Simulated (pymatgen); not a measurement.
# Site occupancy in a powder pattern: F for Cl in CaH₁₂Cl₂O₆

CaH₁₂Cl₂O₆ (space group P321, No. 150); a = 7.876 Å and c = 3.954 Å. Kinematic patterns for neutrons of 1.594 Å, with 50 % of the Cl atoms replaced at random by F. Each pattern is scaled to its strongest line.

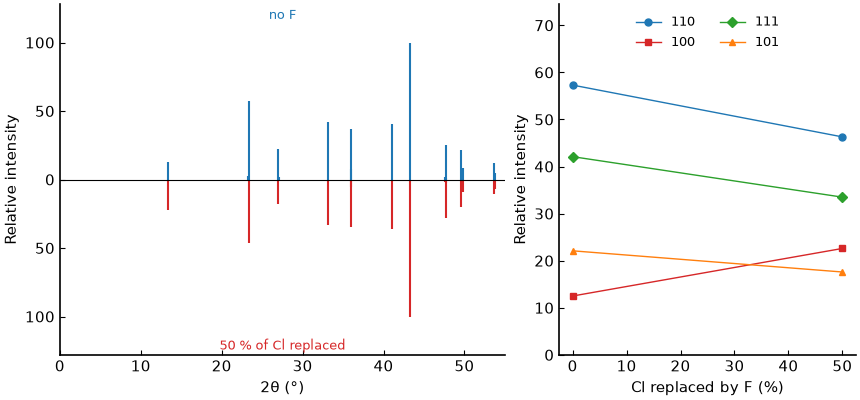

(110) at 23.35° changes most, from 57 % of the strongest line to 46 %. For neutrons Cl has a scattering length of 9.6 fm and F one of 5.7 fm, so the site's average goes to 7.6 fm. The cell was kept fixed, so the lines stay where they are; in a real solid solution the lattice constants would change too and shift them.

Unless a measurement is named, the values are calculated.

Wall times of the underlying runs (pymatgen, neutron powder pattern, CaH12Cl2O6): 2 runs, 1.6 s each, on 1 thread of Arm Neoverse V1, shared host.
